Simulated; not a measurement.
# Charge states of V_O in GaBO₃

An O vacancy (V_O) in GaBO₃ (R3̄c), in a supercell of 80 atoms, by PBEsol. Formation energies are given with chemical potentials of the pure elements. For O this is the O-rich limit, where the defect costs the most; other conditions shift all charge states alike. Each straight piece belongs to one charge state, whose charge is the slope; dots mark the transition levels.

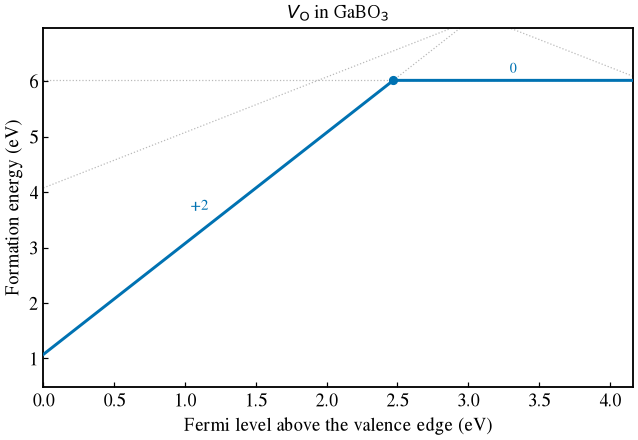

From the valence edge to the conduction edge the lowest charge state goes +2 → 0. The transition level is ε(+2/0) = 2.47 eV above the valence edge. +1 is never the lowest state: the defect goes from +2 straight to 0, which is called negative-U behaviour. ε(0/−1) lies less than 0.2 eV outside the gap, too little to rule it out inside.

| charge state | formation energy at the valence edge (eV) | at the conduction edge (eV) |
| --- | --- | --- |
| +2 | 1.07 | 9.40 |
| +1 | 4.07 | 8.24 |
| 0 | 6.01 | 6.01 |
| −1 | 10.25 | 6.09 |

Charge states from +2 to −1 were run. Charged states carry corrections for the periodic images and the potential's zero, of up to 0.43 eV. The gap of 4.17 eV is that of PBEsol, which is as a rule too small; with a hybrid functional levels can move by an eV or more too. The host's structure is taken as given; whether GaBO₃ has it at room conditions isn't tested.

Unless a measurement is named, the values are calculated.

Measured cost of this study's runs, whether or not they are used above, all on 4 threads of Intel Xeon Platinum 8259CL at 2.50GHz (Skylake/Cascade Lake), shared host:

| run | level | formula | atoms | charge | k-mesh | cutoff | runs | wall time |
| --- | --- | --- | --- | --- | --- | --- | --- | --- |
| relaxation of atoms | PBEsol, spin-polarised | Ga16B16O47 | 79 | -1 | 1×1×1 | 420 eV | 1 | 8.5 min |
| relaxation of atoms | PBEsol | Ga16B16O47 | 79 | 0 | 1×1×1 | 420 eV | 1 | 4.6 min |
| relaxation of atoms | PBEsol, spin-polarised | Ga16B16O47 | 79 | +1 | 1×1×1 | 420 eV | 1 | 2.8 min |
| relaxation of atoms | PBEsol | Ga16B16O47 | 79 | +2 | 1×1×1 | 420 eV | 1 | 5.4 min |
| relaxation of atoms | PBEsol | GaBO3 | 10 in the unit cell | 0 | 1×1×1 | 420 eV | 1 | 21 s |
| SCF and bands | PBEsol | GaBO3 | 10 | 0 | 7×7×7 | 420 eV | 2 | 11 s each |
| SCF and fields at the nuclei, from a saved state | PBEsol, spin-polarised | Ga16B16O47 | 79 | -1 | 2×2×2 | 420 eV | 1 | 3.3 min |
| SCF, from a saved state | PBEsol | Ga16B16O47 | 79 | 0 | 2×2×2 | 420 eV | 4 | 83 s to 1.9 min each |
| SCF and fields at the nuclei, from a saved state | PBEsol, spin-polarised | Ga16B16O47 | 79 | +1 | 2×2×2 | 420 eV | 1 | 3.4 min |
| SCF, from a saved state | PBEsol | Ga16B16O47 | 79 | +2 | 2×2×2 | 420 eV | 1 | 1.8 min |
| SCF | PBEsol | GaBO3 | 80 | 0 | 2×2×2 | 420 eV | 1 | 24 s |
| place-levels (post-processing) | PBEsol | Ga16B16O47 | 79 | 0 | – | – | 1 | 0.88 s |

Each time is that of one step. Some steps read the files of earlier runs, which need not all be listed here.
